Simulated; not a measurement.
# The substitutional impurity C_N in GaN (P6_3mc) at charge +1

One charge state (+1) of a substitutional impurity in GaN (P6_3mc), run in a cell of 72 host atoms with 1 N taken out and 1 C put in.

Method: plane-wave PAW DFT, r2SCAN; relaxation and single points of a defect supercell at fixed charge in a uniform background.

## 1. Starting point

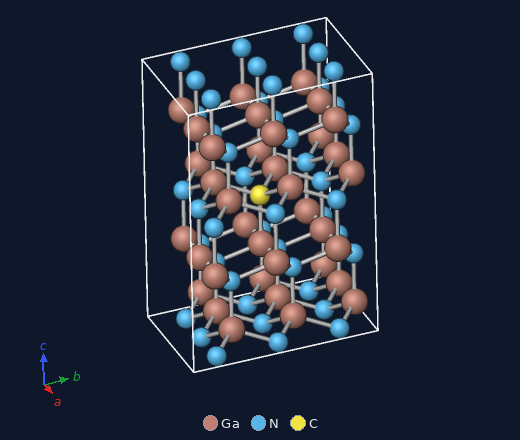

Start, viewed slightly off an axis; gallium pink, nitrogen blue, carbon yellow. Some periodic images of atoms are drawn too.

The cell holds 72 atoms: 36 Ga, 35 N and 1 C. Cell: a = 9.550 Å, b = 9.550 Å, c = 10.368 Å, α = 90.0°, β = 90.0°, γ = 120.0°. It derives from GaN (space group P6_3mc). Nearest the centre at fractional (0.556, 0.444, 0.438): C35 at 0.00 Å, Ga26 at 1.95 Å, Ga58 at 1.95 Å, Ga34 at 1.95 Å, Ga33 at 1.95 Å, N28 at 3.18 Å, N32 at 3.18 Å, N60 at 3.18 Å. The cell carries charge +1.

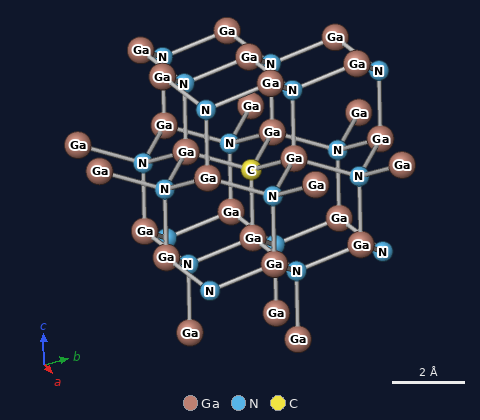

The atoms within 5 Å of the centre.

Structure file:

```xyz
72
Lattice="9.5498 0.0000 0.0000 -4.7749 8.2704 0.0000 0.0000 0.0000 10.3677" Properties=species:S:1:pos:R:3 pbc="T T T"
Ga    1.5916    0.9189    2.5873
Ga    0.0000    1.8379    5.1792
N     1.5916    0.9189    4.5405
N     0.0000    1.8379    1.9486
Ga    1.5916    0.9189    7.7711
Ga    0.0000    1.8379   10.3630
N     1.5916    0.9189    9.7243
N     0.0000    1.8379    7.1324
Ga    0.0000    3.6757    2.5873
Ga   -1.5916    4.5947    5.1792
N     0.0000    3.6757    4.5405
N    -1.5916    4.5947    1.9486
Ga    0.0000    3.6757    7.7711
Ga   -1.5916    4.5947   10.3630
N     0.0000    3.6757    9.7243
N    -1.5916    4.5947    7.1324
Ga   -1.5916    6.4325    2.5873
Ga   -3.1833    7.3515    5.1792
N    -1.5916    6.4325    4.5405
N    -3.1833    7.3515    1.9486
Ga   -1.5916    6.4325    7.7711
Ga   -3.1833    7.3515   10.3630
N    -1.5916    6.4325    9.7243
N    -3.1833    7.3515    7.1324
Ga    4.7749    0.9189    2.5873
Ga    3.1833    1.8379    5.1792
N     4.7749    0.9189    4.5405
N     3.1833    1.8379    1.9486
Ga    4.7749    0.9189    7.7711
Ga    3.1833    1.8379   10.3630
N     4.7749    0.9189    9.7243
N     3.1833    1.8379    7.1324
Ga    3.1833    3.6757    2.5873
Ga    1.5916    4.5947    5.1792
C     3.1833    3.6757    4.5405
N     1.5916    4.5947    1.9486
Ga    3.1833    3.6757    7.7711
Ga    1.5916    4.5947   10.3630
N     3.1833    3.6757    9.7243
N     1.5916    4.5947    7.1324
Ga    1.5916    6.4325    2.5873
Ga    0.0000    7.3515    5.1792
N     1.5916    6.4325    4.5405
N     0.0000    7.3515    1.9486
Ga    1.5916    6.4325    7.7711
Ga    0.0000    7.3515   10.3630
N     1.5916    6.4325    9.7243
N     0.0000    7.3515    7.1324
Ga    7.9582    0.9189    2.5873
Ga    6.3665    1.8379    5.1792
N     7.9582    0.9189    4.5405
N     6.3665    1.8379    1.9486
Ga    7.9582    0.9189    7.7711
Ga    6.3665    1.8379   10.3630
N     7.9582    0.9189    9.7243
N     6.3665    1.8379    7.1324
Ga    6.3665    3.6757    2.5873
Ga    4.7749    4.5947    5.1792
N     6.3665    3.6757    4.5405
N     4.7749    4.5947    1.9486
Ga    6.3665    3.6757    7.7711
Ga    4.7749    4.5947   10.3630
N     6.3665    3.6757    9.7243
N     4.7749    4.5947    7.1324
Ga    4.7749    6.4325    2.5873
Ga    3.1833    7.3515    5.1792
N     4.7749    6.4325    4.5405
N     3.1833    7.3515    1.9486
Ga    4.7749    6.4325    7.7711
Ga    3.1833    7.3515   10.3630
N     4.7749    6.4325    9.7243
N     3.1833    7.3515    7.1324
```

Known beforehand: the electronic dielectric constant, (5.83, 5.83, 6.02), and the static one, (10.10, 10.10, 11.19), computed on the host (DFPT, PBEsol, on the r2SCAN cell), and a cell off the functional's own equilibrium shifts the ionic part.

The cell's shortest repeat is 9.5 Å.

The run is spin-polarised, with the moment locked to 2 μB.

## 2. Relaxing the atoms, r2SCAN

Each atom starts 0.05 Å or so off its site in a random direction: a symmetric start keeps its symmetry, and would miss off-centre moves and Jahn–Teller distortions. Forces are taken at one point at (¼, ¼, ¼). The cell holds 1 electron fewer than the neutral one, with a uniform background that keeps it neutral on the whole. The moment is locked at 2 μB to get this spin state; other moments, where tried, are runs of their own.

File qp1_M2.relax/input.yaml:

```yaml
crystal:
  lattice:
    - [9.54981763, 0.0, 0.0]
    - [-4.77490882, 8.27038467, 0.0]
    - [0.0, 0.0, 10.36766323]
  atoms:
    - { symbol: Ga, position: [0.22222222, 0.11111111, 0.24955312] }
    - { symbol: Ga, position: [0.11111111, 0.22222222, 0.49955312] }
    - { symbol: "N", position: [0.22222222, 0.11111111, 0.43794688] }
    - { symbol: "N", position: [0.11111111, 0.22222222, 0.18794688] }
    - { symbol: Ga, position: [0.22222222, 0.11111111, 0.74955312] }
    - { symbol: Ga, position: [0.11111111, 0.22222222, 0.99955312] }
    - { symbol: "N", position: [0.22222222, 0.11111111, 0.93794688] }
    - { symbol: "N", position: [0.11111111, 0.22222222, 0.68794688] }
    - { symbol: Ga, position: [0.22222222, 0.44444444, 0.24955312] }
    - { symbol: Ga, position: [0.11111111, 0.55555556, 0.49955312] }
    - { symbol: "N", position: [0.22222222, 0.44444444, 0.43794688] }
    - { symbol: "N", position: [0.11111111, 0.55555556, 0.18794688] }
    - { symbol: Ga, position: [0.22222222, 0.44444444, 0.74955312] }
    - { symbol: Ga, position: [0.11111111, 0.55555556, 0.99955312] }
    - { symbol: "N", position: [0.22222222, 0.44444444, 0.93794688] }
    - { symbol: "N", position: [0.11111111, 0.55555556, 0.68794688] }
    - { symbol: Ga, position: [0.22222222, 0.77777778, 0.24955312] }
    - { symbol: Ga, position: [0.11111111, 0.88888889, 0.49955312] }
    - { symbol: "N", position: [0.22222222, 0.77777778, 0.43794688] }
    - { symbol: "N", position: [0.11111111, 0.88888889, 0.18794688] }
    - { symbol: Ga, position: [0.22222222, 0.77777778, 0.74955312] }
    - { symbol: Ga, position: [0.11111111, 0.88888889, 0.99955312] }
    - { symbol: "N", position: [0.22222222, 0.77777778, 0.93794688] }
    - { symbol: "N", position: [0.11111111, 0.88888889, 0.68794688] }
    - { symbol: Ga, position: [0.55555556, 0.11111111, 0.24955312] }
    - { symbol: Ga, position: [0.44444444, 0.22222222, 0.49955312] }
    - { symbol: "N", position: [0.55555556, 0.11111111, 0.43794688] }
    - { symbol: "N", position: [0.44444444, 0.22222222, 0.18794688] }
    - { symbol: Ga, position: [0.55555556, 0.11111111, 0.74955312] }
    - { symbol: Ga, position: [0.44444444, 0.22222222, 0.99955312] }
    - { symbol: "N", position: [0.55555556, 0.11111111, 0.93794688] }
    - { symbol: "N", position: [0.44444444, 0.22222222, 0.68794688] }
    - { symbol: Ga, position: [0.55555556, 0.44444444, 0.24955312] }
    - { symbol: Ga, position: [0.44444444, 0.55555556, 0.49955312] }
    - { symbol: C, position: [0.55555556, 0.44444444, 0.43794688] }
    - { symbol: "N", position: [0.44444444, 0.55555556, 0.18794688] }
    - { symbol: Ga, position: [0.55555556, 0.44444444, 0.74955312] }
    - { symbol: Ga, position: [0.44444444, 0.55555556, 0.99955312] }
    - { symbol: "N", position: [0.55555556, 0.44444444, 0.93794688] }
    - { symbol: "N", position: [0.44444444, 0.55555556, 0.68794688] }
    - { symbol: Ga, position: [0.55555556, 0.77777778, 0.24955312] }
    - { symbol: Ga, position: [0.44444444, 0.88888889, 0.49955312] }
    - { symbol: "N", position: [0.55555556, 0.77777778, 0.43794688] }
    - { symbol: "N", position: [0.44444444, 0.88888889, 0.18794688] }
    - { symbol: Ga, position: [0.55555556, 0.77777778, 0.74955312] }
    - { symbol: Ga, position: [0.44444444, 0.88888889, 0.99955312] }
    - { symbol: "N", position: [0.55555556, 0.77777778, 0.93794688] }
    - { symbol: "N", position: [0.44444444, 0.88888889, 0.68794688] }
    - { symbol: Ga, position: [0.88888889, 0.11111111, 0.24955312] }
    - { symbol: Ga, position: [0.77777778, 0.22222222, 0.49955312] }
    - { symbol: "N", position: [0.88888889, 0.11111111, 0.43794688] }
    - { symbol: "N", position: [0.77777778, 0.22222222, 0.18794688] }
    - { symbol: Ga, position: [0.88888889, 0.11111111, 0.74955312] }
    - { symbol: Ga, position: [0.77777778, 0.22222222, 0.99955312] }
    - { symbol: "N", position: [0.88888889, 0.11111111, 0.93794688] }
    - { symbol: "N", position: [0.77777778, 0.22222222, 0.68794688] }
    - { symbol: Ga, position: [0.88888889, 0.44444444, 0.24955312] }
    - { symbol: Ga, position: [0.77777778, 0.55555556, 0.49955312] }
    - { symbol: "N", position: [0.88888889, 0.44444444, 0.43794688] }
    - { symbol: "N", position: [0.77777778, 0.55555556, 0.18794688] }
    - { symbol: Ga, position: [0.88888889, 0.44444444, 0.74955312] }
    - { symbol: Ga, position: [0.77777778, 0.55555556, 0.99955312] }
    - { symbol: "N", position: [0.88888889, 0.44444444, 0.93794688] }
    - { symbol: "N", position: [0.77777778, 0.55555556, 0.68794688] }
    - { symbol: Ga, position: [0.88888889, 0.77777778, 0.24955312] }
    - { symbol: Ga, position: [0.77777778, 0.88888889, 0.49955312] }
    - { symbol: "N", position: [0.88888889, 0.77777778, 0.43794688] }
    - { symbol: "N", position: [0.77777778, 0.88888889, 0.18794688] }
    - { symbol: Ga, position: [0.88888889, 0.77777778, 0.74955312] }
    - { symbol: Ga, position: [0.77777778, 0.88888889, 0.99955312] }
    - { symbol: "N", position: [0.88888889, 0.77777778, 0.93794688] }
    - { symbol: "N", position: [0.77777778, 0.88888889, 0.68794688] }
  host:
    repeats: [3, 3, 2]
    atoms:
      - { symbol: Ga, position: [0.66666667, 0.33333333, 0.49910624] }
      - { symbol: Ga, position: [0.33333333, 0.66666667, 0.99910624] }
      - { symbol: "N", position: [0.66666667, 0.33333333, 0.87589376] }
      - { symbol: "N", position: [0.33333333, 0.66666667, 0.37589376] }
total_charge: 1
basis:
  ecutwfc: 500
  xc_grid: 2
hamiltonian:
  xc: r2scan
  pseudopotentials: { kind: paw, paw: { folder: soft_1 } }
kpoints:
  mp_grid: { grid: [1, 1, 1], shift: [0.25, 0.25, 0.25] }
magnetization:
  spin_polarized: true
  initial_magnetization: 2
  spin_locking: { lock_magnetization: hard }
scf:
  occupations: { method: fixed }
  max_iter: 80
output:
  forces: true
  charged_corrections:
    epsilon: [5.83, 5.83, 6.02]
    static_epsilon: [10.1, 10.1, 11.19]
    defect_position: [0.555556, 0.444444, 0.437947]
relax:
  f_tol: 0.02
  max_steps: 80
  random_displacement: { amplitude: 0.05, seed: 9640 }
checkpoint:
  write: "../qp1_M2.relax.run"
  compress: false
  write_wavefunctions: true
  write_every: 100000
```

On the command line:

```bash
$ dft run input.yaml --threads 4 --pin off --max-ram 15073MiB --backend cpu --events-out ev --progress --plain --runs-dir out
```

Numbers of over 12 decimals in the logs are rounded to 6 here.

What it wrote:

```text
[... repeated set-up lines and file paths are left out, and long positions are rounded to six places ...]
Warning: This run holds its total moment fixed (magnetization.spin_locking.lock_magnetization: hard) and mixes its density by anderson or broyden (scf.mixing.algorithm, typed or taken by auto). [...]
Engine: dft, aarch64-unknown-linux-gnu
Pseudopotentials: kind: paw
Pseudopotential: Ga, paw, valence charge 13, recommended cutoff 500 eV (meta_gga), soft_1/Ga.paw
Pseudopotential: N, paw, valence charge 5, recommended cutoff 500 eV (meta_gga), soft_1/N.paw
Pseudopotential: C, paw, valence charge 4, recommended cutoff 500 eV (meta_gga), soft_1/C.paw
Functional definition: r2SCAN
  parameter k0 = 0.174
  parameter k1 = 0.065
  parameter a1 = 4.9479
  exchange = r2scan_x(k0 = k0, k1 = k1, a1 = a1)
  correlation = r2scan_c
Crystal: 72 atoms, lattice volume = 818.845 Å³
Basis set: ecut = 500 eV, 20899 PW (Γ), exchange–correlation on 144×144×160 points (8 copies of the dense FFT grid, shifted against one another)
Bands: 396, of which v1, the nominal top of the filled ones, is band 323 counted from 1 (322 counted from 0)
Symmetry: 1 space group operations
k-points: 1
Non-local potential: Ga, projectors of the file, l = 0: 2, l = 1: 2, l = 2: 3, l = 3: 1
Non-local potential: N, projectors of the file, l = 0: 2, l = 1: 2, l = 2: 1
Non-local potential: C, projectors of the file, l = 0: 2, l = 1: 2, l = 2: 1
PAW form: soft (Blöchl's): semilocal exchange-correlation on the pseudo side does not see the compensation charge
PAW frozen core: Ga, regenerated for the run's functional (the file was generated under x = pbe(κ = 0.804, μ = 0.219515), c = pbe(β = 0.066725))
PAW frozen core: N, regenerated for the run's functional (the file was generated under x = pbe(κ = 0.804, μ = 0.219515), c = pbe(β = 0.066725))
PAW frozen core: C, regenerated for the run's functional (the file was generated under x = pbe(κ = 0.804, μ = 0.219515), c = pbe(β = 0.066725))
PAW one-centre angular grid: Ga, 590 points (default); XC on 160 Gauss nodes
PAW one-centre angular grid: N, 302 points (default); XC on 160 Gauss nodes
PAW one-centre angular grid: C, 302 points (default); XC on 219 of its mesh's 2255 points in the sphere
Initial density: superposition of atomic densities (chi_scale 0.1, normalization cell, long waves kept (reshape's long-wave potential 0.26 eV rms))
Starting moments: Σ|m| = 2 μB on 72 of 72 sites
Initial wavefunctions: pseudopotential atomic-orbital guess
Functional: x = r2scan, c = r2scan; τ floored in thin density (d = 2e-4 eV/Å³)
SCF iter   1: F=—  HF=-150242.464319 eV  |F-HF|=—  |Δ(HF+E_count)|=         —  Δρ=6.01e-2 (↑5.89e-2 ↓6.01e-2)  dr2=9.79e1  dr2_τ=2.49e0  dr2_m=1.13e-1  M=2.000 μB ∫|m|=2.055 μB  β_m=1.20  ethr=3.10e-3  ⟨swp⟩=4.0  Hψ=2085  notcnv=0  defer=136
preconditioner: auto → Resta (q_TF=auto, 2.623 Å⁻¹)  ε∞=4.4  [insulator: Δε(μ)=0.166 eV  Ē_g=17.868 eV  n_scr=236 (ndim 8)  ℏωp=33.0 eV  f_vac=0.000  ε∞_Penn≈4.4]
spin=Collinear: Resta preconditioning applied to the charge; magnetization (m = ρ↑ − ρ↓) channel mixes plain (no charge-response kernel on spin).
SCF iter   2: F=—  HF=-150225.809456 eV  |F-HF|=—  |Δ(HF+E_count)|=    1.67e1  Δρ=3.84e-2 (↑3.84e-2 ↓3.74e-2)  dr2=3.58e1  dr2_τ=1.30e-1  dr2_m=1.50e-2  M=2.000 μB ∫|m|=2.373 μB  β_m=1.20  ethr=3.10e-3  ⟨swp⟩=2.0  Hψ=1493  notcnv=0  defer=140  κ⁻¹=1.0e0(r=1)
SCF iter   3: F=—  HF=-150222.577326 eV  |F-HF|=—  |Δ(HF+E_count)|=    3.23e0  Δρ=1.89e-2 (↑1.62e-2 ↓1.89e-2)  dr2=6.56e0  dr2_τ=4.72e-2  dr2_m=1.29e-1  M=2.000 μB ∫|m|=2.597 μB  β_m=1.20  ethr=3.10e-3  ⟨swp⟩=2.5  Hψ=1308  notcnv=0  defer=139  κ⁻¹=9.7e-2(r=2)
[...]
Magnetization: 2.0000 μB (324.0000 up, 322.0000 down)
Absolute magnetization: 2.3016 μB (∫|ρ↑−ρ↓|, with the PAW one-centre terms)
Spin contamination: 0.0112 ħ² per cell (⟨S²⟩ above its minimum at these occupations)
Per-site moments (μB) at R_I (Å): [(-2.904196291339312e-5, 0.800365), (0.000172859, 0.801346), (0.011515, 0.792312), [... 69 left out ...]
Free energy (F): -150224.095134 eV
Harris-Foulkes:  -150224.095134 eV  (|F-HF|=2.88e-9)
Internal energy: -150224.095134 eV  (E = F + TS)
E sigma→0 (E₀):  -150224.095134 eV
Fermi energy:    9.130713 (↑ 9.130713, ↓ 9.087304) eV
--- Per-component energies (eV) ---
  E_band       = -552.086410
  E_kinetic    = 8597.087443
  E_local      = -50949.174021  (includes V_loc(G=0)·N_el)
  E_nonlocal   = -1923.105927
  E_hartree    = 32355.353345
  E_xc         = -4148.783370
  E_vxc        = -5007.446696  (∫ρ·V_xc dr)
  E_paw        = -77056.367352  (= ΣΔE_a)
  E_vpaw       = -16252.715111  (= ΣTr[D̂ρ^β])
  E_aug_tail   = 0.000868  (compensation charges beyond the density's cutoff)
  E_vtau       = 272.559116  (kinetic-family band-sum trace: ∫τ·v_τ [+ j·A + Jᵃ·Aᵃ] dr)
  E_ewald      = -57074.536227
  E_core_change = -24.569894  (= ΣΔE_core)
  E_smearing   = -0.000000  (= −TS)
  E_closure    = 0.000000  (closes the sum)
  E_deformation_potential = 18.108961  (in the stress; not in F)
  Σ components = -150224.095134   (vs F -150224.095134, Δ=0.00e0)
--- Forces (eV/Å), atoms counted from 1 ---
  atom   1  Ga     0.00079507     0.00323894     0.00097019
  atom   2  Ga    -0.00169083     0.00256758     0.00027947
  [... 23 atoms left out ...]
  atom  26  Ga    -0.00321231     0.01086029     0.00265097
  [... 1 atom left out ...]
  atom  28  N      0.00067785    -0.00146758     0.00137171
  [... 3 atoms left out ...]
  atom  32  N      0.00155077    -0.00168941    -0.00353272
  atom  33  Ga     0.00190195     0.00376334    -0.00099236
  atom  34  Ga    -0.00782788     0.00191443     0.00486112
  atom  35  C      0.00549131    -0.01768891     0.00052352
  atom  36  N      0.00177425    -0.00149759     0.00040948
  [... 21 atoms left out ...]
  atom  58  Ga     0.00312637     0.00182015    -0.00187296
  [... 1 atom left out ...]
  atom  60  N     -0.00234399    -0.00197943    -0.00120471
  [... 3 atoms left out ...]
  atom  64  N     -0.00075554    -0.00271968    -0.00026812
  [... 8 atoms left out ...]
  max |Σ_I F_I| component: 1.12e-2 eV/Å
--- Charged-cell corrections in eV (Makov–Payne, q = +1.000 e, ε = [10.100, 10.100, 11.190]) ---
  F (periodic)     = -150224.095134  (uncorrected; the corrections below are reported, never added to it)
  E_corr1          = +0.209877  (monopole, q²α_M/2ε̄L, of the cell on which ε is isotropic)
  F Makov-Payne    = -150223.885257  (F + E_corr1; no measured alignment; for a localised charge, not one spread in a band: unchecked)
  no potential alignment in this run, which stands beside a crystal: run the host's input off dft write-host-input, and read the two finished runs by dft place-levels (neither reads a slab, a wire or a sheet, whose cell leaves a vacuum)
--- Band table (eV) ---
  k-point 0 ↑: bands = ["-7.1522", "-6.9524", "-6.9382", "-6.8674", [... 388 left out ...] "18.5556", "18.5876", "18.6610", "18.8733"]
  k-point 0 ↓: bands = ["-7.1102", "-6.9088", "-6.8924", "-6.8210", [... 388 left out ...] "18.6399", "18.6840", "18.7390", "18.8876"]
--- Relaxed structure (6 steps of the walk, 5 accepted, 0 SCFs on fresh bases) ---
  F+E_penalty+E_count = -150224.09513416 eV   max|allowed force component| = 1.767e-2 eV/Å
  atoms:
    - { symbol: Ga, position: [0.220170, 0.108980, 0.249238] }
    - { symbol: Ga, position: [0.109383, 0.221126, 0.499872] }
    [... 23 atoms left out ...]
    - { symbol: Ga, position: [0.436947, 0.215339, 0.498752] }
    [... 1 atom left out ...]
    - { symbol: N, position: [0.442594, 0.219105, 0.186702] }
    [... 3 atoms left out ...]
    - { symbol: N, position: [0.443449, 0.221029, 0.687915] }
    - { symbol: Ga, position: [0.554135, 0.441180, 0.241780] }
    - { symbol: Ga, position: [0.440055, 0.560312, 0.502393] }
    - { symbol: C, position: [0.557345, 0.443647, 0.440622] }
    - { symbol: N, position: [0.443963, 0.554701, 0.188194] }
    [... 21 atoms left out ...]
    - { symbol: Ga, position: [0.783056, 0.562830, 0.500902] }
    [... 1 atom left out ...]
    - { symbol: N, position: [0.777962, 0.555170, 0.188063] }
    [... 3 atoms left out ...]
    - { symbol: N, position: [0.779538, 0.556690, 0.689473] }
    [... 8 atoms left out ...]
[key lines of the parts left out:]
SCF converged after 2 iterations
```

Run time: 6.8 min. Hardware: 4 threads of Arm Neoverse V2, shared host; peak memory 4.9 GiB.

(Part 1 of 2 ends here.)

[Logs are printed without paths, hosts, clocks, repeated set-up lines and the standing remarks that a program may print on its own settings, such as how far it seeks lower states.]

[Hosts, paths, dates, database ids (printed as entryN), source tags and the programs' standing remarks are cut or masked in the printed files.]

[A defect's name tells the site on which it was built; relaxed atoms can leave that site.]

[For some hosts the program warned that the k-mesh of the response run may be too coarse for force constants and the static dielectric constant; such warnings are not shown here.]
